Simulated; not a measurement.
# SiC (P6_3mc):V_C (site 1), thermodynamic levels from a 108-atom cell

Charge states of V_C (site 1) in SiC (P6_3mc), set against the band edges. Model: a cell of 108 host atoms with 1 C taken out.

Method: place-levels on r2SCAN runs: charge-transition levels and formation energies with image-charge correction and potential alignment at the atomic sites; PAW set soft_1.

**1. The structure**

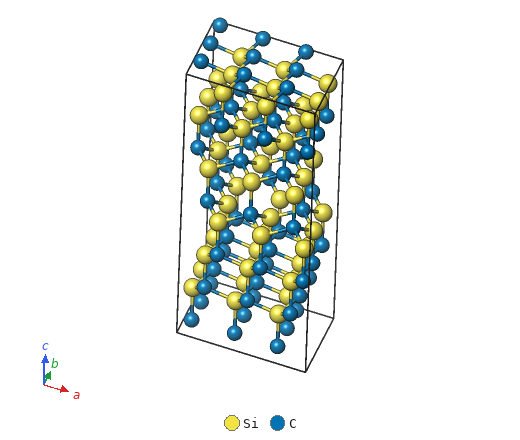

The cell as given, slightly off an axis (silicon yellow, carbon blue). Bonds to atoms that aren't drawn are left out. Some periodic images of atoms are drawn too.

The cell holds 107 atoms: 54 Si and 53 C. Cell: a = 8.959 Å, b = 8.959 Å, c = 14.655 Å, α = 90.0°, β = 90.0°, γ = 120.0°. It derives from SiC (space group P6_3mc). Nearest the centre at fractional (0.556, 0.444, 0.542): Si88 at 1.83 Å, Si53 at 1.83 Å, Si100 at 1.83 Å, Si51 at 1.83 Å, C47 at 2.99 Å, C94 at 2.99 Å, C11 at 2.99 Å, C106 at 2.99 Å.

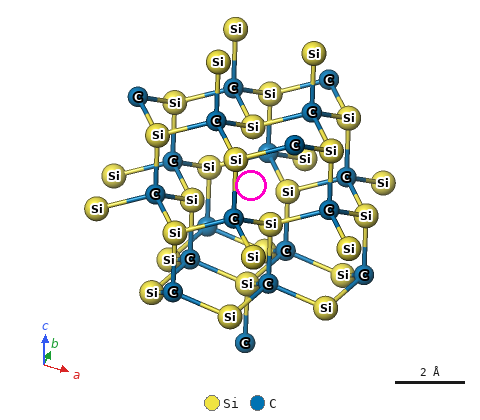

The atoms within 5 Å of the centre. A ring marks the centre wherever it is empty.

The host's dielectric constants go in as inputs: (7.09, 7.09, 7.35) for the electrons alone, (10.43, 10.43, 10.95) with the ions, computed on the host (DFPT, PBEsol, on the r2SCAN cell), and a cell off the functional's own equilibrium shifts the ionic part.

The relaxed host is scaled by −3.0 % along all axes; the dielectric constants are those of the unstrained host.

The cell's shortest repeat is 9.0 Å.

**2. Charge states**

Levels follow from differences of total energies between charge states, each relaxed by itself.

Random displacements of about 0.05 Å break the site symmetry at the start, so that the relaxation can reach a distorted minimum if there is one. Forces are taken at one point at (¼, ¼, ¼). The cell holds 2 electrons more than the neutral one, with a uniform background that keeps it neutral on the whole.

The sampling was tested on the host first: at the k-points planned (1x1x1 shifted 0.25 0.25 0.25) its energy lies -0.042 eV an atom from the dense-mesh value, a large miss, so this sampling is coarse for the host.

One state's input; the others differ in charge, spin, start and seed, and in occupations where the table says so.

Contents of qm2.relax/input.yaml:

```yaml
crystal:
  lattice:
    - [2.98630503, 0.0, 0.0]
    - [-1.49315251, 2.58621602, 0.0]
    - [0.0, 0.0, 14.65462847]
  atoms:
    - { symbol: Si, position: [0.33333333, 0.66666667, 0.8329854] }
    - { symbol: Si, position: [0.66666667, 0.33333333, 0.3329854] }
    - { symbol: Si, position: [0.66666667, 0.33333333, 0.66650102] }
    - { symbol: Si, position: [0.33333333, 0.66666667, 0.16650102] }
    - { symbol: Si, position: [0.0, 0.0, 0.49972248] }
    - { symbol: Si, position: [0.0, 0.0, 0.99972248] }
    - { symbol: C, position: [0.0, 0.0, 0.87436694] }
    - { symbol: C, position: [0.0, 0.0, 0.37436694] }
    - { symbol: C, position: [0.33333333, 0.66666667, 0.70799668] }
    - { symbol: C, position: [0.66666667, 0.33333333, 0.20799668] }
    - { symbol: C, position: [0.66666667, 0.33333333, 0.54152848] }
    - { symbol: C, position: [0.33333333, 0.66666667, 0.04152848] }
  supercell: [3, 3, 1]
  defects: [{ vacancy: 58 }]
total_charge: -2
basis:
  ecutwfc: 500
  xc_grid: 2
hamiltonian:
  xc: r2scan
  pseudopotentials: { kind: paw, paw: { folder: soft_1 } }
kpoints:
  mp_grid: { grid: [1, 1, 1], shift: [0.25, 0.25, 0.25] }
scf:
  occupations: { method: fixed }
  max_iter: 100
output:
  forces: true
  charged_corrections:
    epsilon: [7.09, 7.09, 7.35]
    static_epsilon: [10.43, 10.43, 10.95]
relax:
  f_tol: 0.02
  max_steps: 80
  random_displacement: { amplitude: 0.05, seed: 5886 }
checkpoint:
  write: "../qm2.relax.run"
  compress: false
  write_wavefunctions: true
  write_every: 100000
```

Run with:

```console
> dft run input.yaml --threads 8 --pin off --max-ram 15073MiB --backend cpu --events-out ev --progress --plain --runs-dir out
```

Defect states can disperse in a cell of this size, so the energy is taken again at a 2×2×2 shifted mesh, on the relaxed structure.

The run of this state that the levels use, under r2SCAN:

Contents of qm2.point/input.yaml:

```yaml
crystal:
  checkpoint: "../qm2.relax.run"
  host: checkpoint
total_charge: -2
basis:
  ecutwfc: 500
  xc_grid: 2
hamiltonian:
  xc: r2scan
  pseudopotentials: { kind: paw, paw: { folder: soft_1 } }
kpoints:
  mp_grid: { grid: [2, 2, 2], shift: [0.5, 0.5, 0.5] }
scf:
  occupations: { method: fermi_dirac, width: 0.01 }
  max_iter: 100
output:
  forces: true
  eigenvalues: true
  charged_corrections:
    epsilon: [7.09, 7.09, 7.35]
    static_epsilon: [10.43, 10.43, 10.95]
    defect_position: [0.555556, 0.444444, 0.541528]
  eigenstates: { localisation: true }
  populations: true
  band_densities: [{ bands: [v1, v1] }, { bands: [c1, c1] }]
  write_density: true
  write_potential: true
  volumetric_format: npy
checkpoint:
  read: "../qm2.relax.run"
  write: "../qm2.point.run"
  compress: false
  write_wavefunctions: false
  write_every: 100000
```

Relaxations under r2SCAN at one point at (¼, ¼, ¼); times on 8 threads of Arm Neoverse V2, shared host:

```csv
charge,moment (μB),occupations,outcome,steps,largest displacement against the far atoms (Å),time
−2,0,fixed,converged,12,0.35,2.2 min
−1,1,fixed,converged,11,0.41,5.7 min
0,0,fixed,converged,9,0.26,1.8 min
+1,1,fixed,converged,7,0.10,3.8 min
+2,0,fixed,converged,6,0.08,73 s
−2,2,fixed,converged,7,0.26,3.5 min
```

Single points under r2SCAN at a 2×2×2 shifted mesh; times on 8 threads of Arm Neoverse V2, shared host:

```csv
charge,moment (μB),occupations,outcome,time
−2,0,fermi-dirac,converged,82 s
−1,1,fermi-dirac,converged,4 min
0,0,fermi-dirac,converged,80 s
+1,1,fermi-dirac,converged,4 min
+2,0,fermi-dirac,converged,82 s
−2,2,fermi-dirac,converged,3.9 min
```

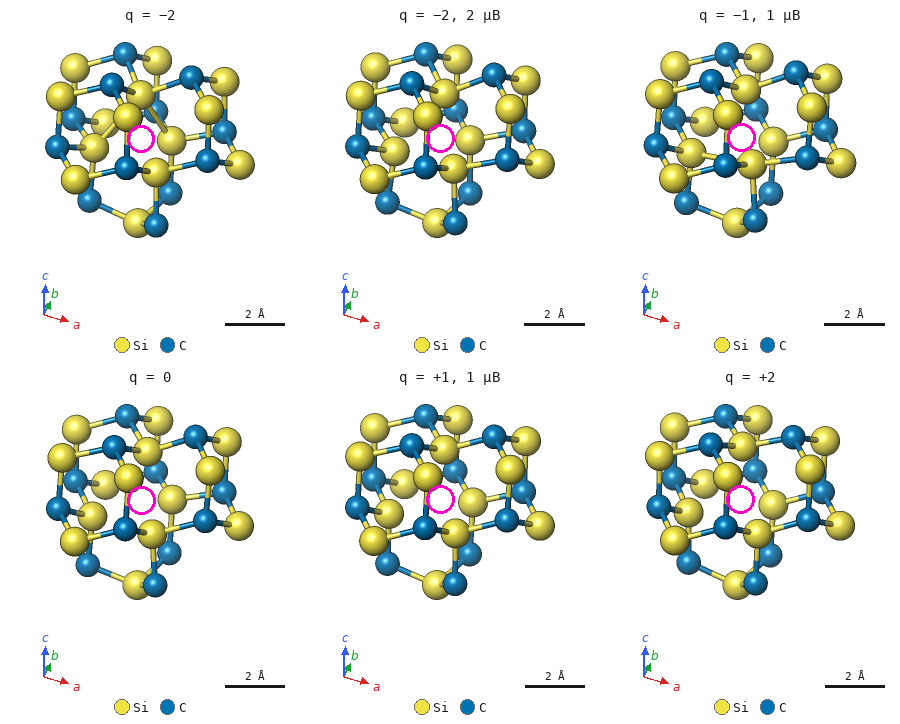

The structures near the centre after relaxation with r2SCAN, by charge. A ring marks the centre wherever it is empty.

Distances (Å) from the ideal centre to the nearest atoms after relaxation with r2SCAN:

```csv
charge,moment (μB),1.,2.,3.,4.,5.,6.
−2,0,Si 1.54,Si 1.63,Si 1.64,Si 1.70,C 2.90,C 2.91
−2,2,Si 1.60,Si 1.61,Si 1.63,Si 1.66,C 2.92,C 2.93
−1,1,Si 1.43,Si 1.73,Si 1.76,Si 1.78,C 2.90,C 2.90
0,0,Si 1.72,Si 1.73,Si 1.73,Si 1.78,C 2.82,C 2.83
+1,1,Si 1.79,Si 1.80,Si 1.82,Si 1.86,C 2.89,C 2.92
+2,0,Si 1.87,Si 1.89,Si 1.89,Si 1.92,C 2.96,C 2.97
```

**3. Placing the levels, r2SCAN**

A charged cell interacts with its images and the background, and its potential has another zero than the host's. place-levels removes the first by a point-charge model, screened by the static dielectric constant since the ions have relaxed around the charge, and the second by comparing potentials at atoms far from the defect.

The host is a run of the defect-free crystal in the same cutoffs, grids and k-points, so that basis and sampling errors cancel in part in the differences. The host is run in a cell of 12 atoms on a matching mesh. Its band edges are searched through the zone by a band path, so the gap is smaller than, or equal to, that on the mesh. Chemical potentials are energies per atom of C (diamond), run with the same functional and cutoff. Carbon is taken as diamond, which semilocal functionals can put about 0.1 eV an atom over graphite.

Contents of levels.point.yaml:

```yaml
host:
  run: host.point.run
states: [qm2.point.run, qm1_M1.point.run, q0.point.run, qp1_M1.point.run, qp2.point.run, qm2_M2.point.run]
geometry_from:
  qm2.point.run: qm2.relax.run
  qm1_M1.point.run: qm1_M1.relax.run
  q0.point.run: q0.relax.run
  qp1_M1.point.run: qp1_M1.relax.run
  qp2.point.run: qp2.relax.run
  qm2_M2.point.run: qm2_M2.relax.run
  host.point.run: host.relax.run
chemical_potentials:
  C:
    energy: -251.553391
    dataset: "<sha256 of the dataset>"
epsilon: [7.09, 7.09, 7.35]
static_epsilon: [10.43, 10.43, 10.95]
vertical:
  - { from: qm2.point.run, to: qm2.point_neutral.run }
  - { from: qm1_M1.point.run, to: qm1_M1.point_neutral.run }
  - { from: qp1_M1.point.run, to: qp1_M1.point_neutral.run }
  - { from: qp2.point.run, to: qp2.point_neutral.run }
  - { from: qm2_M2.point.run, to: qm2_M2.point_neutral.run }
```

Run with:

```console
> dft place-levels levels.point.yaml -- --threads 8 --pin off --max-ram 15073MiB
```

Numbers of over 12 decimals in the logs are rounded to 6 here.

The program printed:

```text
[... repeated set-up lines and file paths are left out, and long positions are rounded to six places ...]
(+2/+1) 1.075 eV above the valence edge, 1.287 eV under the conduction edge
(+1/0) 1.343 eV above the valence edge, 1.018 eV under the conduction edge
(0/-1) 2.396 eV above the valence edge, in the conduction band
(-1/-2) 2.554 eV above the valence edge (+2.614 eV without the band-filling correction), in the conduction band
formation energy of charge +2: +2.248 eV with the Fermi level at the valence edge
formation energy of charge +1: +3.323 eV with the Fermi level at the valence edge
formation energy of charge 0: +4.667 eV with the Fermi level at the valence edge
formation energy of charge -1: +7.063 eV with the Fermi level at the valence edge
formation energy of charge -2: +9.617 eV with the Fermi level at the valence edge
vertical -2 to 0: no energy, since no alignment is typed
  the change from vertical[0].from (qm2.point.run) to vertical[0].to (qm2.point_neutral.run): by its potential at epsilon [7.09, 7.09, 7.35] it stands at 0.545 0.458 0.543, with an rms radius of about 2.4 Å (1.5 1.4 1.3 Å across the planes of the cell's [...]
vertical -1 to 0: no energy, since no alignment is typed
  the change from vertical[1].from (qm1_M1.point.run) to vertical[1].to (qm1_M1.point_neutral.run): by its potential at epsilon [7.09, 7.09, 7.35] it stands at 0.571 0.458 0.532, with an rms radius of about 2.5 Å (1.2 1.7 1.3 Å across the planes of the cell's [...]
vertical +1 to 0: no energy, since no alignment is typed
  the change from vertical[2].from (qp1_M1.point.run) to vertical[2].to (qp1_M1.point_neutral.run): by its potential at epsilon [7.09, 7.09, 7.35] it stands at 0.548 0.458 0.540, with an rms radius of about 2.5 Å (1.4 1.4 1.5 Å across the planes of the cell's [...]
vertical +2 to 0: no energy, since no alignment is typed
  the change from vertical[3].from (qp2.point.run) to vertical[3].to (qp2.point_neutral.run): by its potential at epsilon [7.09, 7.09, 7.35] it stands at 0.541 0.460 0.532, with an rms radius of about 3.1 Å (1.6 1.7 2.1 Å across the planes of the cell's [...]
vertical -2 to 0: no energy, since no alignment is typed
  the change from vertical[4].from (qm2_M2.point.run) to vertical[4].to (qm2_M2.point_neutral.run): by its potential at epsilon [7.09, 7.09, 7.35] it stands at 0.549 0.452 0.538, with an rms radius of about 2.3 Å (1.4 1.3 1.4 Å across the planes of the cell's [...]
  edges by r2scan, gap 2.362 eV; the host is sampled to repeats of 17.92 Å
  the defect's cells are sampled to repeats of 17.92 Å, like sampling
  charge +2: -47892.3696 eV with its correction of +0.458 eV, at epsilon [10.43, 10.43, 10.95], aligned at sites: -0.1144 eV, mean over 69 atomic sites at or beyond 4.48 Å from the host's site at [0.5553, 0.4448, 0.5415] by the defect at [0.5556, 0.4444, [...]
  charge +1: -47880.6705 eV with its correction of +0.076 eV, at epsilon [10.43, 10.43, 10.95], aligned at sites: -0.0957 eV, mean over 69 atomic sites at or beyond 4.48 Å from the host's site at [0.5553, 0.4448, 0.5415] by the defect at [0.5556, 0.4444, [...]
  charge 0: +0.000 eV for its dipole among its images, +0.000 omitted
  charge -1: -47855.6834 eV with its correction of +0.247 eV, at epsilon [10.43, 10.43, 10.95], aligned at sites: -0.0755 eV, mean over 69 atomic sites at or beyond 4.48 Å from the host's site at [0.5553, 0.4448, 0.5415] by the defect at [0.5556, 0.4444, [...]
  charge -2: -47842.4454 eV with its correction of +0.793 eV, at epsilon [10.43, 10.43, 10.95], aligned at sites: -0.0530 eV, mean over 69 atomic sites at or beyond 4.48 Å from the host's site at [0.5553, 0.4448, 0.5415] by the defect at [0.5556, 0.4444, [...]
  charge -2: states[0] (qm2.point.run) stands 0.083 eV higher, with a moment of 0.00 μB against 2.00
  of states[4] (qp2.point.run): it parts from the run at its places by a charge that spreads by about 1.7 Å along one vector (1.3 Å or more is wide), by its potential at epsilon [7.09, 7.09, 7.35], taken for that of held ions (one typed too small widens it), [...]
  of states[3] (qp1_M1.point.run): it parts from the run at its places by a charge that spreads by about 1.4 Å along one vector (1.3 Å or more is wide), by its potential at epsilon [7.09, 7.09, 7.35], taken for that of held ions (one typed too small widens [...]
  of states[1] (qm1_M1.point.run): it parts from the run at its places by a charge that spreads by about 1.7 Å along one vector (1.3 Å or more is wide), by its potential at epsilon [7.09, 7.09, 7.35], taken for that of held ions (one typed too small widens [...]
  of states[5] (qm2_M2.point.run): it parts from the run at its places by a charge that spreads by about 1.4 Å along one vector (1.3 Å or more is wide), by its potential at epsilon [7.09, 7.09, 7.35], taken for that of held ions (one typed too small widens [...]
  of states[0] (qm2.point.run): it parts from the run at its places by a charge that spreads by about 1.5 Å along one vector (1.3 Å or more is wide), by its potential at epsilon [7.09, 7.09, 7.35], taken for that of held ions (one typed too small widens it), [...]
  of vertical[0].from (qm2.point.run): its sublattices stand up to 0.0420 Å off the host's, which by the two runs' forces adds about -0.01 eV to its energy against the host's, and moves the band edges: relax the crystal first, and build the cells on it; [...]
  vertical[0].to (qm2.point_neutral.run): levels filled in part (TS 0.010 eV): its energy is of no whole electron's
  of vertical[1].from (qm1_M1.point.run): its sublattices stand up to 0.0268 Å off the host's, which by the two runs' forces adds about +0.02 eV to its energy against the host's, and moves the band edges: relax the crystal first, and build the cells on it; [...]
  of vertical[2].from (qp1_M1.point.run): stability_check_not_made; [...]
  of vertical[3].from (qp2.point.run): it parts from the run at its places by a charge that spreads by about 1.7 Å along one vector (1.3 Å or more is wide), by its potential at epsilon [7.09, 7.09, 7.35], taken for that of held ions (one typed too small [...]
  vertical[3].to (qp2.point_neutral.run): levels filled in part (TS 0.004 eV): its energy is of no whole electron's
  of vertical[4].from (qm2_M2.point.run): stability_check_not_made; [...]
```

Run time: 0.76 s. Hardware: 8 threads of Arm Neoverse V2, shared host.

Levels between the charges placed, in eV above the valence top:

```csv
,gap (eV),(+2/+1),(+1/0),(0/−1),(−1/−2)
r2SCAN,2.36,1.08,1.34,2.40,2.55
```

Corrections by state:

```csv
charge,moment (μB),image terms and alignment (eV),band filling (eV),ε used,"over the lowest of its charge, as the program ranks them, band filling apart (eV)"
+2,0.0,0.458,-,"principal values (10.43, 10.43, 10.95)",0.000
+1,1.0,0.076,-,"principal values (10.43, 10.43, 10.95)",0.000
0,0.0,0.000,-,-,0.000
−1,1.0,0.247,-,"principal values (10.43, 10.43, 10.95)",0.000
−2,2.0,0.793,-0.060,"principal values (10.43, 10.43, 10.95)",0.000
−2,0.0,0.804,-,"principal values (10.43, 10.43, 10.95)",0.083
```

The charged structures listed were also run neutral, and place-levels reads from each pair, by the potential or the spins, how wide the charge is by which they differ; that can be the carrier of either run.

```csv
charge,rms radius (Å),spread where it is widest against the cell (Å),wide from (Å),reading
+2,3.1,1.65,1.34,wide
+1,2.5,1.41,1.34,wide
−1,2.5,1.69,1.34,wide
−2,2.3,1.36,1.34,wide
```

The neutral runs of these pairs need not share the spin of the lowest neutral state, and very wide values only mean spread over the cell.

From the program's caveats on the states, each cut to its opening words:

- charge +2, −1 (1 μB): it parts from the run at its places by a charge that spreads by about 1.7 Å along one vector (1.3 Å or more is wide), by its potential at epsilon [7.09, 7.09, [...]
- charge +1 (1 μB), −2 (2 μB): it parts from the run at its places by a charge that spreads by about 1.4 Å along one vector (1.3 Å or more is wide), by its potential at epsilon [7.09, 7.09, [...]
- charge +1 (1 μB): the host's ions (past the first shell or, of a walk that freed a part, those that it held) aren't shown at rest: they stand up to 0.090 Å off their sites, 0.93 [...]
- charge +1 (1 μB), −1 (1 μB), −2 (2 μB): flagged: stability check not made
- charge −1 (1 μB): its sublattices stand up to 0.0268 Å off the host's, which by the two runs' forces adds about +0.02 eV to its energy against the host's, and moves the band [...]
- charge −2 (2 μB): a band-filling correction moves a carrier to the host's band edge, which changes its energy by -0.060 eV
- charge −2: it parts from the run at its places by a charge that spreads by about 1.5 Å along one vector (1.3 Å or more is wide), by its potential at epsilon [7.09, 7.09, [...]
- charge −2: its sublattices stand up to 0.0420 Å off the host's, which by the two runs' forces adds about -0.01 eV to its energy against the host's, and moves the band [...]

The host's formation energy from the elements is -0.292 eV per atom at this strain; it sets how far the chemical potentials can move.

[end of part 1 of 2]

[Logs are printed without paths, hosts, clocks, repeated set-up lines and the standing remarks that a program may print on its own settings, such as how far it seeks lower states.]

[Hosts, paths, dates, database ids (printed as entryN), source tags and the programs' standing remarks are cut or masked in the printed files.]

[Where a table of states has a column of steps, it counts the stored structures, which are thinned; the runs took as many ionic steps or more.]

[A defect's name tells the site on which it was built; relaxed atoms can leave that site.]

[For some hosts the program warned that the k-mesh of the response run may be too coarse for force constants and the static dielectric constant; such warnings are not shown here.]
